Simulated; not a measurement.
# CH3InO2: a spread of methods and bases

Aim: run CH3InO2 under a spread of inputs, and see what each costs and gives.

Computed with an electronic-structure code, Gaussian basis. Level: the settings change from run to run.

## 1. The geometry

The geometry comes from an earlier relaxation with PBE0-D4 in a triple-zeta def2 set; it is a stationary point, not always the lowest conformer. In takes a core potential in def2 sets; no spin-orbit term is included.

7 atoms, charge 0, spin multiplicity 1.

Atoms are counted from 1 here; the program's logs count them from 0.

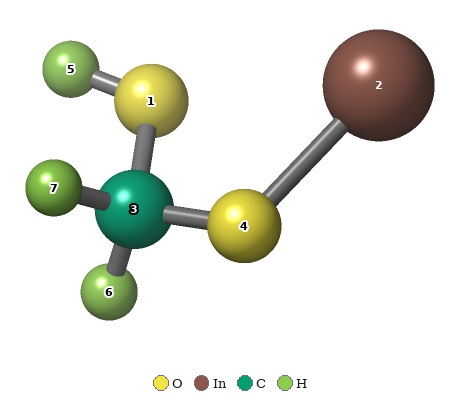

The structure; oxygen yellow, indium brown, carbon teal, hydrogen green; atoms are numbered from 1 in the order of the file.

## 2. r2SCAN0/def2-mTZVP

This run has charge -1, multiplicity 2, a grid of angular degree 11.

in.yaml

```yaml
crystal:
  periodic: [false, false, false]
  atoms:
    - {symbol: O, position_ang: [-0.721517, 0.686880, -0.059909]}
    - {symbol: In, position_ang: [-0.875343, -1.032927, -2.056705]}
    - {symbol: C, position_ang: [0.390961, -0.139140, 0.384485]}
    - {symbol: O, position_ang: [0.485212, -1.170633, -0.470305]}
    - {symbol: H, position_ang: [-0.688723, 1.557973, 0.345302]}
    - {symbol: H, position_ang: [0.174440, -0.464711, 1.416523]}
    - {symbol: H, position_ang: [1.296172, 0.494659, 0.394908]}
basis:
  gaussian: {orbitals: def2-mTZVP, final_grid: {core_spheres: 5, valence_spheres: 4, degree: 11}}
total_charge: -1
magnetization: {spin_polarized: true, initial_magnetization: 1}
hamiltonian: {xc: {name: r2SCAN0}}
output: {forces: true}
```

The run is started by

```
$ dft run in.yaml --threads 2 --pin off --events-out ev --progress --plain --max-ram 4352MiB
```

The log of the run:

```text
Functional definition: r2SCAN0
  name "r2SCAN0"
  cite "Bursch, Neugebauer, Ehlert & Grimme, J. Chem. Phys. 156, 134105 (2022) doi:10.1063/5.0086040"
  cite "Furness, Kaplan, Ning, Perdew & Sun, J. Phys. Chem. Lett. 11, 8208 (2020) doi:10.1021/acs.jpclett.0c02405"
  cite "Furness, Kaplan, Ning, Perdew & Sun, J. Phys. Chem. Lett. 11, 9248 (2020) doi:10.1021/acs.jpclett.0c03077"
  parent r2scan
  parameter a = 0.25
  parameter k0 = 0.174
  parameter k1 = 0.065
  parameter a1 = 4.9479
  exchange = (1 - a)*r2scan_x(k0 = k0, k1 = k1, a1 = a1) + a*exact_x
  correlation = r2scan_c
1142 factors; integrals over basis functions are off by at most 9.8e-4 eV
mean field evaluation 1: about -10352.6856 eV, gradient 1.7e1 eV
mean field evaluation 2: about -10351.9164 eV, gradient 2.3e1 eV
mean field evaluation 4: about -10353.7664 eV, gradient 1.1e0 eV
mean field evaluation 8: about -10353.7914 eV, gradient 1.0e-1 eV
mean field evaluation 16: about -10353.7915 eV, gradient 4.2e-3 eV
mean field evaluation 32: about -10353.7915 eV, gradient 7.0e-5 eV
mean field -10353.79152586 eV, -380.4948205232 hartree, gradient 1.1e-6 eV, S^2 0.755921; 5 other end points of the search recorded, 0 dependent functions left out
the calculation of the forces begins
reference -10353.79154399 eV, -380.4948211897 hartree; 24, 23 occupied and 88, 89 virtual orbitals, 1142 factors
Total energy: -10353.79154399 eV, -380.4948211897 hartree
Atom 0 at    -0.721517     0.686880    -0.059909 Å, force    -0.038690     0.191143     0.275302 eV/Å
Atom 1 at    -0.875343    -1.032927    -2.056705 Å, force    -0.536258    -0.108274    -0.869597 eV/Å
Atom 2 at     0.390961    -0.139140     0.384485 Å, force     0.007091    -0.582781    -0.618914 eV/Å
Atom 3 at     0.485212    -1.170633    -0.470305 Å, force     0.476934     0.462369     1.123708 eV/Å
Atom 4 at    -0.688723     1.557973     0.345302 Å, force     0.088172    -0.080703    -0.002259 eV/Å
Atom 5 at     0.174440    -0.464711     1.416523 Å, force    -0.010442     0.040499     0.072913 eV/Å
Atom 6 at     1.296172     0.494659     0.394908 Å, force     0.013193     0.077748     0.018847 eV/Å
Dipole moment:     0.118687     0.612147     0.602528 e Å
```

It took 16 s on 2 threads of Arm Neoverse V1, shared host; peak memory 0.33 GiB.

Largest force 1.305 eV/Å, ⟨S²⟩ 0.756.

## 3. r2SCAN/def2-mTZVPP

This run has D3(BJ) dispersion, high accuracy, the search for lower states set to off.

Edit in.yaml of step 2 so:

```diff
@@ -11,6 +11,6 @@
 basis:
-  gaussian: {orbitals: def2-mTZVP, final_grid: {core_spheres: 5, valence_spheres: 4, degree: 11}}
-total_charge: -1
-magnetization: {spin_polarized: true, initial_magnetization: 1}
-hamiltonian: {xc: {name: r2SCAN0}}
+  gaussian: {orbitals: def2-mTZVPP}
+hamiltonian: {xc: {name: r2SCAN}, dispersion: d3bj}
+accuracy: high
+scf: {lower_state_search: off}
 output: {forces: true}
```

Launched as before.

The log of the run:

```text
Warning: the engine holds no damping parameters fitted to this dispersion correction and functional, so the run takes those fitted to r2scan beside the three-body term, which d3bj leaves out (hamiltonian.dispersion, under Limitations)
Functional definition: r2SCAN
  name "r2SCAN"
  cite "Furness, Kaplan, Ning, Perdew & Sun, J. Phys. Chem. Lett. 11, 8208 (2020) doi:10.1021/acs.jpclett.0c02405"
  cite "Furness, Kaplan, Ning, Perdew & Sun, J. Phys. Chem. Lett. 11, 9248 (2020) doi:10.1021/acs.jpclett.0c03077"
  parent r2scan
  parameter k0 = 0.174
  parameter k1 = 0.065
  parameter a1 = 4.9479
  exchange = r2scan_x(k0 = k0, k1 = k1, a1 = a1)
  correlation = r2scan_c
these checks for a lower state are left out or cut short: stability, starts, cluster_reference, orbital_swaps, neighbouring_geometries, increment
2519 factors; integrals over basis functions are off by at most 3.8e-9 eV
mean field evaluation 1: about -10346.0824 eV, gradient 7.4e1 eV
mean field evaluation 2: about -10184.3899 eV, gradient 2.1e2 eV
mean field evaluation 4: about -10355.0969 eV, gradient 2.3e1 eV
mean field evaluation 8: about -10355.9768 eV, gradient 3.5e-1 eV
mean field evaluation 16: about -10355.9770 eV, gradient 1.5e-5 eV
mean field -10355.97701147 eV, -380.5751356382 hartree, gradient 2.8e-8 eV, S^2 0.000000; 0 other end points of the search recorded, 0 dependent functions left out
the calculation of the forces begins
reference -10355.97701270 eV, -380.5751356835 hartree; 23, 23 occupied and 95, 95 virtual orbitals, 2519 factors
Total energy: -10356.01006373 eV, -380.5763502865 hartree
Atom 0 at    -0.721517     0.686880    -0.059909 Å, force    -0.388187     0.045146    -0.261593 eV/Å
Atom 1 at    -0.875343    -1.032927    -2.056705 Å, force    -0.133469     0.044490    -0.131345 eV/Å
Atom 2 at     0.390961    -0.139140     0.384485 Å, force     0.328290    -0.006550     0.330694 eV/Å
Atom 3 at     0.485212    -1.170633    -0.470305 Å, force     0.162042    -0.287723    -0.056849 eV/Å
Atom 4 at    -0.688723     1.557973     0.345302 Å, force     0.012146     0.199827     0.085772 eV/Å
Atom 5 at     0.174440    -0.464711     1.416523 Å, force    -0.023439    -0.028376     0.048088 eV/Å
Atom 6 at     1.296172     0.494659     0.394908 Å, force     0.042617     0.033185    -0.014766 eV/Å
Dipole moment:    -0.135077     0.390218     0.027502 e Å
Checks for a lower state left out: stability, starts, cluster_reference, orbital_swaps, neighbouring_geometries, increment
```

Run time: 12 s. Hardware: 2 threads of Arm Neoverse V1, shared host; peak memory 0.34 GiB.

Largest force 0.470 eV/Å, dipole 1.99 D.

## 4. r2SCAN50/def2-SVP

Options: coordinates scaled by 1.12, finite nuclei.

in.yaml

```yaml
crystal:
  periodic: [false, false, false]
  atoms:
    - {symbol: O, position_ang: [-0.808099, 0.769306, -0.067098]}
    - {symbol: In, position_ang: [-0.980384, -1.156878, -2.303509]}
    - {symbol: C, position_ang: [0.437876, -0.155837, 0.430623]}
    - {symbol: O, position_ang: [0.543438, -1.311109, -0.526741]}
    - {symbol: H, position_ang: [-0.771369, 1.744929, 0.386738]}
    - {symbol: H, position_ang: [0.195373, -0.520476, 1.586506]}
    - {symbol: H, position_ang: [1.451712, 0.554018, 0.442297]}
basis:
  gaussian: {orbitals: def2-SVP, nuclear_model: gaussian}
hamiltonian: {xc: {name: r2SCAN50}}
output: {forces: true}
```

Launched as before.

The log of the run:

```text
Functional definition: r2SCAN50
  name "r2SCAN50"
  cite "Bursch, Neugebauer, Ehlert & Grimme, J. Chem. Phys. 156, 134105 (2022) doi:10.1063/5.0086040"
  cite "Furness, Kaplan, Ning, Perdew & Sun, J. Phys. Chem. Lett. 11, 8208 (2020) doi:10.1021/acs.jpclett.0c02405"
  cite "Furness, Kaplan, Ning, Perdew & Sun, J. Phys. Chem. Lett. 11, 9248 (2020) doi:10.1021/acs.jpclett.0c03077"
  parent r2scan
  parameter a = 0.5
  parameter k0 = 0.174
  parameter k1 = 0.065
  parameter a1 = 4.9479
  exchange = (1 - a)*r2scan_x(k0 = k0, k1 = k1, a1 = a1) + a*exact_x
  correlation = r2scan_c
899 factors; integrals over basis functions are off by at most 1.6e-3 eV
mean field evaluation 1: about -10337.9767 eV, gradient 5.3e1 eV
mean field evaluation 2: about -10319.8302 eV, gradient 1.0e2 eV
mean field evaluation 4: about -10343.6113 eV, gradient 6.7e0 eV
mean field evaluation 8: about -10343.9789 eV, gradient 3.3e-1 eV
mean field evaluation 16: about -10343.9795 eV, gradient 7.8e-5 eV
mean field -10343.97949882 eV, -380.1342351804 hartree, gradient 8.1e-5 eV, S^2 0.000000; 0 other end points of the search recorded, 0 dependent functions left out
the calculation of the forces begins
reference -10343.97950608 eV, -380.1342354473 hartree; 23, 23 occupied and 60, 60 virtual orbitals, 899 factors
Total energy: -10343.97950608 eV, -380.1342354473 hartree
Atom 0 at    -0.808099     0.769306    -0.067098 Å, force     2.967256     1.509024     2.622990 eV/Å
Atom 1 at    -0.980384    -1.156878    -2.303509 Å, force     1.363317     0.232904     1.965913 eV/Å
Atom 2 at     0.437876    -0.155837     0.430623 Å, force    -0.275593    -1.307092    -1.578998 eV/Å
Atom 3 at     0.543438    -1.311109    -0.526741 Å, force    -1.764082     4.812515     2.328751 eV/Å
Atom 4 at    -0.771369     1.744929     0.386738 Å, force     0.084493    -4.336546    -1.842933 eV/Å
Atom 5 at     0.195373    -0.520476     1.586506 Å, force     0.497193     1.002478    -3.301677 eV/Å
Atom 6 at     1.451712     0.554018     0.442297 Å, force    -2.872584    -1.913283    -0.194046 eV/Å
Dipole moment:    -0.294523     0.339934    -0.257986 e Å
```

It took 4 s on 2 threads of Arm Neoverse V1, shared host.

Largest force 5.630 eV/Å, dipole 2.49 D.

## 5. SPW92/def2-mTZVP

Set apart from the defaults: charge -1, multiplicity 2.

in.yaml

```yaml
crystal:
  periodic: [false, false, false]
  atoms:
    - {symbol: O, position_ang: [-0.721517, 0.686880, -0.059909]}
    - {symbol: In, position_ang: [-0.875343, -1.032927, -2.056705]}
    - {symbol: C, position_ang: [0.390961, -0.139140, 0.384485]}
    - {symbol: O, position_ang: [0.485212, -1.170633, -0.470305]}
    - {symbol: H, position_ang: [-0.688723, 1.557973, 0.345302]}
    - {symbol: H, position_ang: [0.174440, -0.464711, 1.416523]}
    - {symbol: H, position_ang: [1.296172, 0.494659, 0.394908]}
basis:
  gaussian: {orbitals: def2-mTZVP}
total_charge: -1
magnetization: {spin_polarized: true, initial_magnetization: 1}
hamiltonian: {xc: {name: SPW92}}
output: {forces: true}
```

Same command.

The log of the run:

```text
Functional definition: SPW92
  name "SPW92"
  cite "Dirac, Proc. Camb. Phil. Soc. 26, 376 (1930) doi:10.1017/S0305004100016108"
  cite "Slater, Phys. Rev. 81, 385 (1951) doi:10.1103/PhysRev.81.385"
  cite "Perdew & Wang, Phys. Rev. B 45, 13244 (1992) doi:10.1103/PhysRevB.45.13244"
  exchange = slater_x
  correlation = pw_c
984 factors; their error is unknown
mean field evaluation 1: about -10306.8690 eV, gradient 2.1e1 eV
mean field evaluation 2: about -10300.7400 eV, gradient 4.5e1 eV
mean field evaluation 4: about -10308.6862 eV, gradient 3.1e0 eV
mean field evaluation 8: about -10308.7204 eV, gradient 1.3e-1 eV
mean field evaluation 16: about -10308.6937 eV, gradient 1.4e-3 eV
mean field evaluation 32: about -10308.6290 eV, gradient 1.5e0 eV
mean field -10308.69370042 eV, -378.8375060068 hartree, gradient 4.5e-6 eV, S^2 0.750716; 4 other end points of the search recorded, 0 dependent functions left out
the calculation of the forces begins
reference -10308.69373968 eV, -378.8375074495 hartree; 24, 23 occupied and 88, 89 virtual orbitals, 984 factors
Total energy: -10308.69373968 eV, -378.8375074495 hartree
Atom 0 at    -0.721517     0.686880    -0.059909 Å, force    -0.099448    -0.801658    -0.078838 eV/Å
Atom 1 at    -0.875343    -1.032927    -2.056705 Å, force    -0.565346     0.006759    -0.898387 eV/Å
Atom 2 at     0.390961    -0.139140     0.384485 Å, force    -0.317956    -0.756001    -1.127186 eV/Å
Atom 3 at     0.485212    -1.170633    -0.470305 Å, force     0.500759     0.338006     1.190468 eV/Å
Atom 4 at    -0.688723     1.557973     0.345302 Å, force     0.135874     0.864631     0.317989 eV/Å
Atom 5 at     0.174440    -0.464711     1.416523 Å, force    -0.104567    -0.142688     0.575854 eV/Å
Atom 6 at     1.296172     0.494659     0.394908 Å, force     0.450685     0.490951     0.020101 eV/Å
Dipole moment:     0.077341     0.533965     0.519222 e Å
```

It took 5 s on 2 threads of Arm Neoverse V1, shared host; peak memory 0.25 GiB.

Largest force 1.394 eV/Å, ⟨S²⟩ 0.751.

(Continued in part 2 of 2.)
